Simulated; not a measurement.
# SiO₂: infrared and Raman lines

SiO₂ (space group P4₂/mnm, No. 136), with a = 4.236 Å and c = 2.690 Å. Zone-centre modes computed with PBE by linear response (a plane-wave cutoff of 420 eV and 8 × 8 × 8 k-points), at the computed lattice constants. Each line is drawn with a width of 8 cm⁻¹, chosen for the plot; the lines are those of transverse modes, and the longitudinal ones of polar modes lie higher.

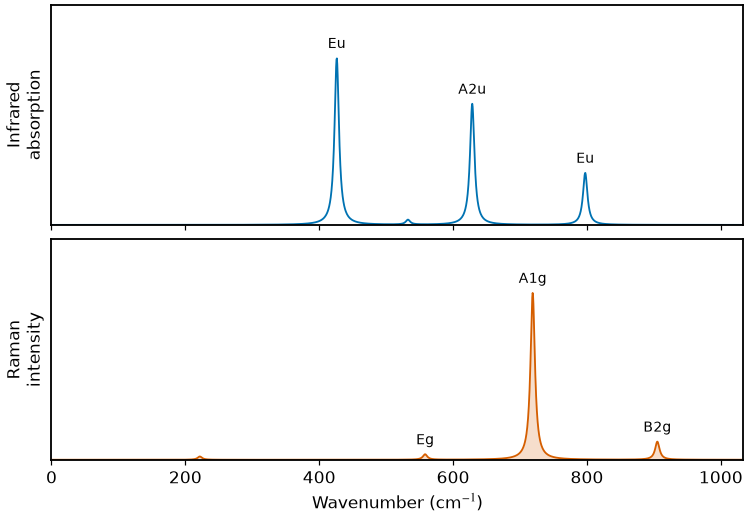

Of the 18 modes at the zone centre three are acoustic. The other 15 lie at 11 frequencies. The strongest infrared line is the Eu one at 426.2 cm⁻¹. In the Raman spectrum the A1g mode at 718.9 cm⁻¹ stands out. No mode appears in both spectra, as must be in a crystal with inversion symmetry. The modes at 369, 572 and 723 cm⁻¹ have next to no strength in either spectrum.

```
frequency (cm⁻¹)  modes  symmetry  infrared (strongest = 100)  Raman (strongest = 100)
           221.6      1       B1g                           0                      2.0
           369.4      1       B1u                           0                        0
           426.2      2        Eu                         100                        0
           532.6      2        Eu                         2.9                        0
           558.2      2        Eg                           0                      3.2
           571.5      1       A2g                           0                        0
           628.6      1       A2u                          73                        0
           718.9      1       A1g                           0                      100
           722.8      1       B1u                           0                        0
           797.4      2        Eu                          31                        0
           905.1      1       B2g                           0                       11
```

Run time: 2 min on 4 threads of Intel Xeon Platinum 8259CL at 2.50GHz (Skylake/Cascade Lake), shared host (DFPT phonons and Raman tensors, PBE, SiO2, 6 atoms, k-mesh 8×8×8, cutoff 420 eV).
